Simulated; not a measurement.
## Molecular dynamics of C$_{3}$H$_{6}$F$_{2}$S (part 1 of 3)

The run: molecular dynamics of C$_{3}$H$_{6}$F$_{2}$S. Method and program: UKS r2SCAN/def2-SVP.

The geometry comes from this level: PBE0-D4/def2-TZVP. Figures and captions count atoms from 1; the log counts them from 0 in places.

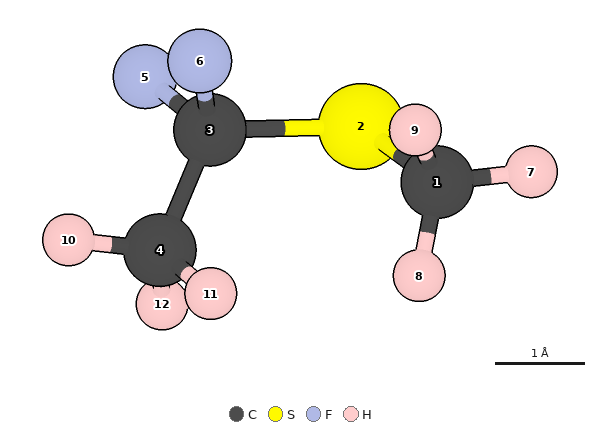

The input geometry (ball-and-stick view, seen at a tilt; atoms are numbered from 1 in the order of the input).

### The input
```yaml
crystal:
  periodic: [false, false, false]
  atoms:
    - {symbol: C, position_ang: [-1.038870, -0.886588, 1.265674]}
    - {symbol: S, position_ang: [0.667392, -0.332321, 1.384384]}
    - {symbol: C, position_ang: [0.727459, 0.796952, -0.036024]}
    - {symbol: C, position_ang: [0.562631, 0.166269, -1.389003]}
    - {symbol: F, position_ang: [1.942804, 1.395625, 0.043424]}
    - {symbol: F, position_ang: [-0.201401, 1.782136, 0.110433]}
    - {symbol: H, position_ang: [-1.226277, -1.468192, 2.168739]}
    - {symbol: H, position_ang: [-1.203932, -1.528140, 0.399805]}
    - {symbol: H, position_ang: [-1.720720, -0.036996, 1.249305]}
    - {symbol: H, position_ang: [0.637021, 0.945004, -2.150462]}
    - {symbol: H, position_ang: [-0.412666, -0.312331, -1.468769]}
    - {symbol: H, position_ang: [1.343358, -0.576620, -1.543504]}
basis:
  gaussian: {orbitals: def2-SVP}
magnetization: {spin_polarized: true, initial_magnetization: 0}
hamiltonian: {xc: {name: r2SCAN}}
md: {timestep: 1 fs, n_steps: 50, ensemble: nve, temperature: 700, initial_velocities: maxwell_boltzmann, seed: 342}
```

Run as:
```bash
dft run in.yaml --threads 4 --pin off --events-out ev --progress --plain --max-ram 10444MiB
```

### Output
```
Functional definition: r2SCAN
  name "r2SCAN"
  cite "Furness, Kaplan, Ning, Perdew & Sun, J. Phys. Chem. Lett. 11, 8208 (2020) doi:10.1021/acs.jpclett.0c02405"
  cite "Furness, Kaplan, Ning, Perdew & Sun, J. Phys. Chem. Lett. 11, 9248 (2020) doi:10.1021/acs.jpclett.0c03077"
  parent r2scan
  parameter k0 = 0.174
  parameter k1 = 0.065
  parameter a1 = 4.9479
  exchange = r2scan_x(k0 = k0, k1 = k1, a1 = a1)
  correlation = r2scan_c
1323 factors; their error is unknown
mean field evaluation 1: about -19455.4407 eV, gradient 4.2e1 eV
mean field evaluation 2: about -19450.0133 eV, gradient 5.2e1 eV
mean field evaluation 4: about -19463.2174 eV, gradient 2.5e0 eV
mean field evaluation 8: about -19463.2456 eV, gradient 5.0e-2 eV
mean field evaluation 16: about -19463.1688 eV, gradient 2.3e-4 eV
mean field -19463.16882783 eV, -715.2582618130 hartree, gradient 7.6e-6 eV, S^2 0.000000; 0 other end points of the search recorded, 0 dependent functions left out
the calculation of the forces begins
reference -19463.16883693 eV, -715.2582621473 hartree; 29, 29 occupied and 89, 89 virtual orbitals, 1323 factors
md step     0: t =     0.00 fs  T =   700.0 K  F+E_penalty+E_count = -19463.16882783 eV  E_kin = 0.904820 eV  conserved = -19462.26400784 eV  (33 SCF iters)
these checks for a lower state are left out or cut short: starts, cluster_reference, orbital_swaps, neighbouring_geometries, increment
1323 factors; their error is unknown
mean field -19463.04473493 eV, -715.2537014830 hartree, gradient 7.3e-6 eV, S^2 0.000000; 0 other end points of the search recorded, 0 dependent functions left out
the calculation of the forces begins
reference -19463.04474401 eV, -715.2537018169 hartree; 29, 29 occupied and 89, 89 virtual orbitals, 1323 factors
md step     1: t =     1.00 fs  T =   612.7 K  F+E_penalty+E_count = -19463.04473493 eV  E_kin = 0.791931 eV  conserved = -19462.25280355 eV  (33 SCF iters)
[... from here on the SCF iterations and repeated set-up lines of each step are left out, up to the last step ...]
md step     2: t =     2.00 fs  T =   462.4 K  F+E_penalty+E_count = -19462.83424505 eV  E_kin = 0.597745 eV  conserved = -19462.23649979 eV  (33 SCF iters)
md step     3: t =     3.00 fs  T =   406.9 K  F+E_penalty+E_count = -19462.76576244 eV  E_kin = 0.525986 eV  conserved = -19462.23977647 eV  (33 SCF iters)
md step     4: t =     4.00 fs  T =   429.2 K  F+E_penalty+E_count = -19462.80503679 eV  E_kin = 0.554843 eV  conserved = -19462.25019399 eV  (33 SCF iters)
md step     5: t =     5.00 fs  T =   422.2 K  F+E_penalty+E_count = -19462.79794440 eV  E_kin = 0.545750 eV  conserved = -19462.25219480 eV  (34 SCF iters)
md step     6: t =     6.00 fs  T =   348.3 K  F+E_penalty+E_count = -19462.69912843 eV  E_kin = 0.450245 eV  conserved = -19462.24888346 eV  (34 SCF iters)
md step     7: t =     7.00 fs  T =   250.7 K  F+E_penalty+E_count = -19462.56446129 eV  E_kin = 0.324085 eV  conserved = -19462.24037590 eV  (34 SCF iters)
md step     8: t =     8.00 fs  T =   229.9 K  F+E_penalty+E_count = -19462.53062259 eV  E_kin = 0.297130 eV  conserved = -19462.23349259 eV  (35 SCF iters)
md step     9: t =     9.00 fs  T =   342.5 K  F+E_penalty+E_count = -19462.68704907 eV  E_kin = 0.442738 eV  conserved = -19462.24431118 eV  (34 SCF iters)
md step    10: t =    10.00 fs  T =   479.7 K  F+E_penalty+E_count = -19462.87874118 eV  E_kin = 0.620069 eV  conserved = -19462.25867217 eV  (35 SCF iters)
md step    11: t =    11.00 fs  T =   495.9 K  F+E_penalty+E_count = -19462.89783217 eV  E_kin = 0.641058 eV  conserved = -19462.25677426 eV  (34 SCF iters)
md step    12: t =    12.00 fs  T =   409.1 K  F+E_penalty+E_count = -19462.77088516 eV  E_kin = 0.528830 eV  conserved = -19462.24205523 eV  (34 SCF iters)
md step    13: t =    13.00 fs  T =   361.5 K  F+E_penalty+E_count = -19462.70471687 eV  E_kin = 0.467302 eV  conserved = -19462.23741478 eV  (34 SCF iters)
md step    14: t =    14.00 fs  T =   403.8 K  F+E_penalty+E_count = -19462.76924138 eV  E_kin = 0.521950 eV  conserved = -19462.24729093 eV  (35 SCF iters)
md step    15: t =    15.00 fs  T =   445.5 K  F+E_penalty+E_count = -19462.82938968 eV  E_kin = 0.575870 eV  conserved = -19462.25352013 eV  (34 SCF iters)
md step    16: t =    16.00 fs  T =   410.7 K  F+E_penalty+E_count = -19462.78270170 eV  E_kin = 0.530863 eV  conserved = -19462.25183881 eV  (34 SCF iters)
md step    17: t =    17.00 fs  T =   312.3 K  F+E_penalty+E_count = -19462.64894638 eV  E_kin = 0.403734 eV  conserved = -19462.24521253 eV  (34 SCF iters)
md step    18: t =    18.00 fs  T =   231.9 K  F+E_penalty+E_count = -19462.53601854 eV  E_kin = 0.299737 eV  conserved = -19462.23628173 eV  (34 SCF iters)
md step    19: t =    19.00 fs  T =   259.2 K  F+E_penalty+E_count = -19462.57283653 eV  E_kin = 0.335099 eV  conserved = -19462.23773742 eV  (34 SCF iters)
md step    20: t =    20.00 fs  T =   373.7 K  F+E_penalty+E_count = -19462.73371570 eV  E_kin = 0.483088 eV  conserved = -19462.25062812 eV  (34 SCF iters)
md step    21: t =    21.00 fs  T =   445.6 K  F+E_penalty+E_count = -19462.83381075 eV  E_kin = 0.575989 eV  conserved = -19462.25782126 eV  (33 SCF iters)
md step    22: t =    22.00 fs  T =   401.8 K  F+E_penalty+E_count = -19462.77007681 eV  E_kin = 0.519427 eV  conserved = -19462.25064971 eV  (34 SCF iters)
md step    23: t =    23.00 fs  T =   322.4 K  F+E_penalty+E_count = -19462.65436470 eV  E_kin = 0.416742 eV  conserved = -19462.23762320 eV  (35 SCF iters)
md step    24: t =    24.00 fs  T =   334.2 K  F+E_penalty+E_count = -19462.67158006 eV  E_kin = 0.432035 eV  conserved = -19462.23954540 eV  (34 SCF iters)
md step    25: t =    25.00 fs  T =   421.9 K  F+E_penalty+E_count = -19462.79737387 eV  E_kin = 0.545327 eV  conserved = -19462.25204653 eV  (34 SCF iters)
md step    26: t =    26.00 fs  T =   460.1 K  F+E_penalty+E_count = -19462.85113701 eV  E_kin = 0.594661 eV  conserved = -19462.25647621 eV  (34 SCF iters)
md step    27: t =    27.00 fs  T =   391.5 K  F+E_penalty+E_count = -19462.75660514 eV  E_kin = 0.506013 eV  conserved = -19462.25059226 eV  (34 SCF iters)
md step    28: t =    28.00 fs  T =   282.8 K  F+E_penalty+E_count = -19462.60422173 eV  E_kin = 0.365485 eV  conserved = -19462.23873685 eV  (35 SCF iters)
md step    29: t =    29.00 fs  T =   260.3 K  F+E_penalty+E_count = -19462.57107606 eV  E_kin = 0.336509 eV  conserved = -19462.23456686 eV  (34 SCF iters)
md step    30: t =    30.00 fs  T =   361.0 K  F+E_penalty+E_count = -19462.71278898 eV  E_kin = 0.466609 eV  conserved = -19462.24618037 eV  (35 SCF iters)
md step    31: t =    31.00 fs  T =   469.1 K  F+E_penalty+E_count = -19462.86366683 eV  E_kin = 0.606407 eV  conserved = -19462.25725998 eV  (33 SCF iters)
md step    32: t =    32.00 fs  T =   465.2 K  F+E_penalty+E_count = -19462.85758108 eV  E_kin = 0.601340 eV  conserved = -19462.25624155 eV  (34 SCF iters)
md step    33: t =    33.00 fs  T =   368.5 K  F+E_penalty+E_count = -19462.71860390 eV  E_kin = 0.476339 eV  conserved = -19462.24226491 eV  (34 SCF iters)
md step    34: t =    34.00 fs  T =   322.1 K  F+E_penalty+E_count = -19462.65171281 eV  E_kin = 0.416356 eV  conserved = -19462.23535639 eV  (34 SCF iters)
md step    35: t =    35.00 fs  T =   389.1 K  F+E_penalty+E_count = -19462.75070387 eV  E_kin = 0.502959 eV  conserved = -19462.24774528 eV  (34 SCF iters)
md step    36: t =    36.00 fs  T =   454.2 K  F+E_penalty+E_count = -19462.84428167 eV  E_kin = 0.587066 eV  conserved = -19462.25721555 eV  (34 SCF iters)
md step    37: t =    37.00 fs  T =   408.9 K  F+E_penalty+E_count = -19462.78282795 eV  E_kin = 0.528599 eV  conserved = -19462.25422942 eV  (34 SCF iters)
md step    38: t =    38.00 fs  T =   280.5 K  F+E_penalty+E_count = -19462.60545964 eV  E_kin = 0.362520 eV  conserved = -19462.24293942 eV  (33 SCF iters)
md step    39: t =    39.00 fs  T =   193.9 K  F+E_penalty+E_count = -19462.48441629 eV  E_kin = 0.250655 eV  conserved = -19462.23376149 eV  (33 SCF iters)
md step    40: t =    40.00 fs  T =   240.2 K  F+E_penalty+E_count = -19462.55033520 eV  E_kin = 0.310533 eV  conserved = -19462.23980213 eV  (34 SCF iters)
md step    41: t =    41.00 fs  T =   361.1 K  F+E_penalty+E_count = -19462.71843365 eV  E_kin = 0.466817 eV  conserved = -19462.25161653 eV  (34 SCF iters)
md step    42: t =    42.00 fs  T =   429.4 K  F+E_penalty+E_count = -19462.81149598 eV  E_kin = 0.555030 eV  conserved = -19462.25646606 eV  (33 SCF iters)
md step    43: t =    43.00 fs  T =   392.5 K  F+E_penalty+E_count = -19462.75787884 eV  E_kin = 0.507380 eV  conserved = -19462.25049887 eV  (33 SCF iters)
md step    44: t =    44.00 fs  T =   325.4 K  F+E_penalty+E_count = -19462.65885562 eV  E_kin = 0.420582 eV  conserved = -19462.23827343 eV  (33 SCF iters)
md step    45: t =    45.00 fs  T =   350.3 K  F+E_penalty+E_count = -19462.69171406 eV  E_kin = 0.452796 eV  conserved = -19462.23891840 eV  (33 SCF iters)
md step    46: t =    46.00 fs  T =   458.7 K  F+E_penalty+E_count = -19462.84562624 eV  E_kin = 0.592852 eV  conserved = -19462.25277406 eV  (33 SCF iters)
md step    47: t =    47.00 fs  T =   509.7 K  F+E_penalty+E_count = -19462.91887620 eV  E_kin = 0.658827 eV  conserved = -19462.26004875 eV  (34 SCF iters)
md step    48: t =    48.00 fs  T =   422.3 K  F+E_penalty+E_count = -19462.79832394 eV  E_kin = 0.545833 eV  conserved = -19462.25249051 eV  (34 SCF iters)
md step    49: t =    49.00 fs  T =   277.5 K  F+E_penalty+E_count = -19462.59631177 eV  E_kin = 0.358695 eV  conserved = -19462.23761676 eV  (34 SCF iters)
these checks for a lower state are left out or cut short: starts, cluster_reference, orbital_swaps, neighbouring_geometries, increment
1323 factors; their error is unknown
mean field -19462.52818440 eV, -715.2347186013 hartree, gradient 8.7e-6 eV, S^2 0.000000; 0 other end points of the search recorded, 0 dependent functions left out
the calculation of the forces begins
reference -19462.52819359 eV, -715.2347189391 hartree; 29, 29 occupied and 89, 89 virtual orbitals, 1323 factors
1323 factors; their error is unknown
mean field evaluation 416: about -19462.6037 eV, gradient 8.3e-1 eV
mean field -19462.52818440 eV, -715.2347186013 hartree, gradient 1.0e-5 eV, S^2 0.000000; 1 other end points of the search recorded, 0 dependent functions left out
the calculation of the forces begins
reference -19462.52819359 eV, -715.2347189391 hartree; 29, 29 occupied and 89, 89 virtual orbitals, 1323 factors
md step    50: t =    50.00 fs  T =   227.0 K  F+E_penalty+E_count = -19462.52818440 eV  E_kin = 0.293371 eV  conserved = -19462.23481327 eV  (34 SCF iters)
```

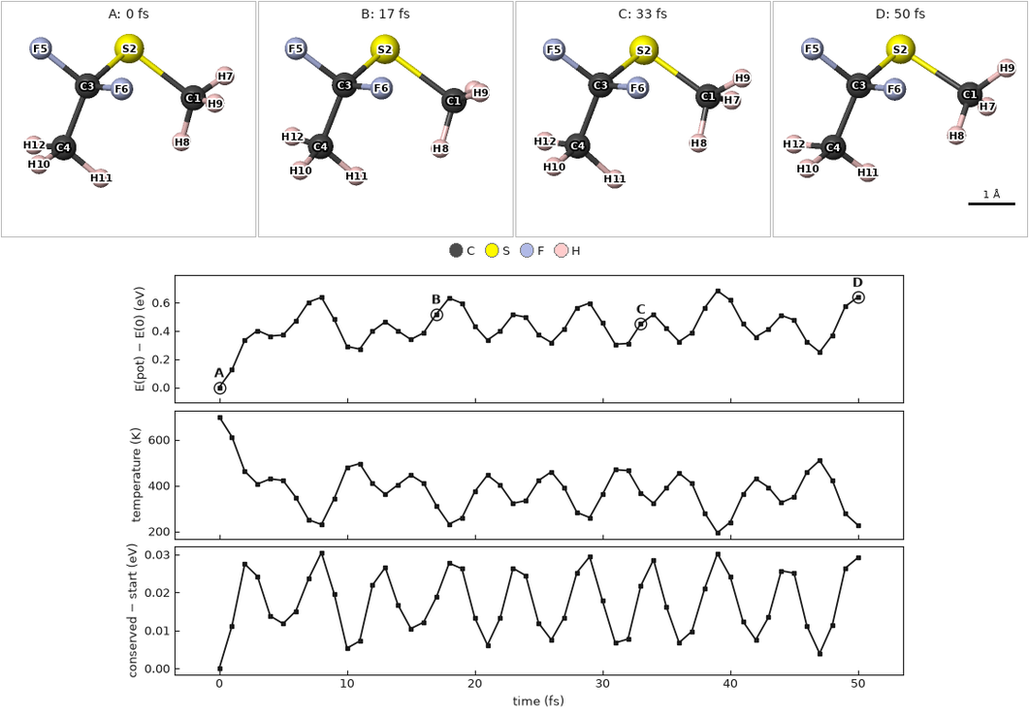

Frames of the molecular dynamics (ball-and-stick, seen at a tilt) above the curves, on which the letters mark them. The trajectory kept here has 51 frames over 50 fs. The temperature starts at 700 K, ranges from 194 to 700 K and averages 366 K over the second half. The potential energy ends 0.641 eV above its first value. The conserved quantity stays within 0.031 eV. After an unweighted best fit of the last frame on the first, the root-mean-square displacement is 0.49 Å, and H8 has moved furthest (1.03 Å).

```
Total energy: -19462.52819359 eV, -715.2347189391 hartree
Atom 0 at    -1.128553    -0.676308     1.317343 Å, force     0.279991    -0.697774     1.007423 eV/Å
Atom 1 at     0.700935    -0.412933     1.389230 Å, force    -0.370815     0.083646    -0.101595 eV/Å
Atom 2 at     0.757893     0.720743    -0.025226 Å, force     0.420203     3.109336    -0.759032 eV/Å
Atom 3 at     0.647746     0.127658    -1.404028 Å, force     4.495578     1.292156    -1.743959 eV/Å
Atom 4 at     1.899196     1.511141     0.017870 Å, force    -0.207429    -1.180598     0.381946 eV/Å
Atom 5 at    -0.246836     1.710845     0.099745 Å, force     0.205484    -1.230869     0.035021 eV/Å
Atom 6 at    -1.318191    -1.758841     1.493040 Å, force     0.124582     0.371767    -0.211168 eV/Å
Atom 7 at    -1.441427    -0.404360     0.309986 Å, force    -0.466751     0.146194     0.017447 eV/Å
Atom 8 at    -1.658801    -0.128954     2.137071 Å, force     0.341933     0.034371    -0.750487 eV/Å
Atom 9 at     0.679723     0.926876    -2.276397 Å, force    -0.616578    -1.265192     1.928938 eV/Å
Atom 10 at    -0.160184    -0.509941    -1.393019 Å, force    -2.349318    -1.667196    -0.637600 eV/Å
Atom 11 at     1.618850    -0.509172    -1.651943 Å, force    -1.856879     1.004158     0.833065 eV/Å
Dipole moment:    -0.335121    -0.437507    -0.223323 e Å
```

### Trajectory as extended XYZ (Å, eV, eV/Å), 38 of the 51 frames kept, from step=0 to step=50
```
12
Properties=species:S:1:pos:R:3:forces:R:3 step=0 time_fs=0.0 energy=-19463.16883 temperature=700.0
C    -1.0389   -0.8866    1.2657    0.0596   0.0091   0.0247
S     0.6674   -0.3323    1.3844    0.3193  -0.1407   0.2937
C     0.7275    0.7970   -0.0360    0.0749   0.1465  -0.1306
C     0.5626    0.1663   -1.3890    0.0108   0.0405   0.1712
F     1.9428    1.3956    0.0434    0.1948   0.0523  -0.0067
F    -0.2014    1.7821    0.1104   -0.2347   0.1169   0.0059
H    -1.2263   -1.4682    2.1687   -0.0773  -0.1636   0.2419
H    -1.2039   -1.5281    0.3998   -0.0907  -0.2144  -0.2699
H    -1.7207   -0.0370    1.2493   -0.2192   0.2789  -0.0176
H     0.6370    0.9450   -2.1505    0.0205   0.2242  -0.2004
H    -0.4127   -0.3123   -1.4688   -0.2811  -0.1359  -0.0520
H     1.3434   -0.5766   -1.5435    0.2232  -0.2137  -0.0603
12
Properties=species:S:1:pos:R:3:forces:R:3 step=1 time_fs=1.0 energy=-19463.04473 temperature=612.7
C    -1.0467   -0.8814    1.2630    0.1193  -0.3861  -0.0928
S     0.6716   -0.3325    1.3823    0.0280  -0.1342   0.3489
C     0.7282    0.8063   -0.0367    0.0526  -0.3799  -0.0271
C     0.5704    0.1574   -1.3836   -2.5240  -0.2327   1.0535
F     1.9430    1.3958    0.0416    0.2921   0.2150  -0.0180
F    -0.2048    1.7808    0.1140   -0.1981   0.1725  -0.0782
H    -1.2442   -1.4782    2.1583    0.0828  -0.2023   0.1318
H    -1.2058   -1.5179    0.3758   -0.0941   0.0854   0.1029
H    -1.7503   -0.0519    1.2906   -0.1525   0.4271  -0.1704
H     0.6596    0.9115   -2.1166   -0.1100   1.3123  -1.2223
H    -0.4519   -0.3392   -1.4659    1.1434   0.5603   0.0196
H     1.3282   -0.5400   -1.5786    1.3605  -1.4375  -0.0480
12
Properties=species:S:1:pos:R:3:forces:R:3 step=3 time_fs=3.0 energy=-19462.76576 temperature=406.9
C    -1.0622   -0.8720    1.2574   -0.1251  -0.6257  -0.0081
S     0.6798   -0.3331    1.3784   -0.4996  -0.1349   0.4602
C     0.7299    0.8237   -0.0381    0.0586  -1.3087   0.1863
C     0.5788    0.1389   -1.3698   -3.6534  -0.3350   0.9380
F     1.9439    1.3964    0.0381    0.4364   0.5015  -0.0410
F    -0.2118    1.7785    0.1209   -0.1269   0.2737  -0.2258
H    -1.2761   -1.5040    2.1397    0.3848  -0.1447  -0.1937
H    -1.2124   -1.4927    0.3340   -0.1291   0.4772   0.6177
H    -1.8120   -0.0698    1.3668    0.3299   0.2547  -0.4520
H     0.7002    0.8886   -2.0898   -0.4378   1.7669  -1.6043
H    -0.4899   -0.3730   -1.4595    2.2197   1.0741   0.0416
H     1.3430   -0.5146   -1.6498    1.5424  -1.7990   0.2811
```

Cost: the run behind this (12 atoms in its input) needed 3.6 min of wall time on 4 threads of Intel Xeon at 2.8 GHz. The host was shared, so the time is rough. The program was a development build.
